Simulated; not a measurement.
```cif
data_structure
_symmetry_space_group_name_H-M 'P 1'
_symmetry_Int_Tables_number 1
_cell_length_a 5.5767
_cell_length_b 5.5767
_cell_length_c 5.3881
_cell_angle_alpha 90.000
_cell_angle_beta 90.000
_cell_angle_gamma 90.000
_cell_volume 167.57
loop_
_atom_site_label
_atom_site_type_symbol
_atom_site_fract_x
_atom_site_fract_y
_atom_site_fract_z
_atom_site_occupancy
Rb1 Rb 0.00000 0.00000 0.00000 1
Rb2 Rb 0.50000 0.50000 0.50000 1
```

Space group I4/mmm; changed on purpose from its base cell (engineering shear strain xy +0.0000, equal normal strain along x and y +0.0350); computed without spin polarisation.

Computed with an electronic-structure code, DFT LDA, scalar-relativistic, plane waves, PAW.

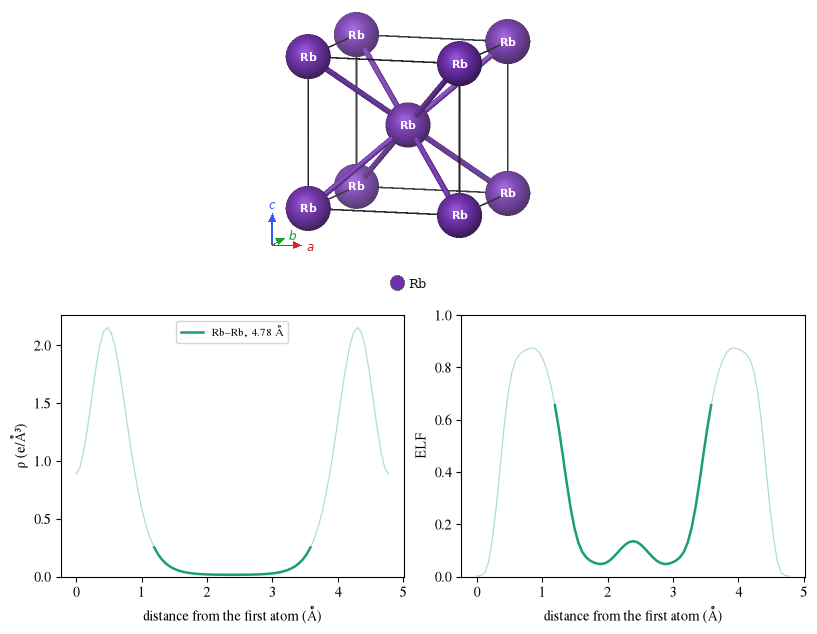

Rb. Valence charge density (pseudo) and ELF along straight lines between neighbouring atoms. Thin, pale parts lie inside the atomic spheres. The structure is drawn too.

In a PAW calculation such maps are meaningful between the atoms, not at the nuclei.

What can be read from the curves?

Answer. Rb–Rb (4.78 Å): ρ is about 0.02 e/Å³ halfway; the ELF is about 0.15 at the midpoint: no shared electron pair shows on this line.

The LDA single point behind this needed 5.4 s of wall time on one thread of Intel Xeon Platinum 8488C (Sapphire Rapids), with a peak memory of 0.44 GiB. Command: `dft run input.yaml --threads 1 --pin off --max-ram 2048MiB --backend cpu --events-out ev --progress --plain --runs-dir out`. The host was shared, and the program was a development build.
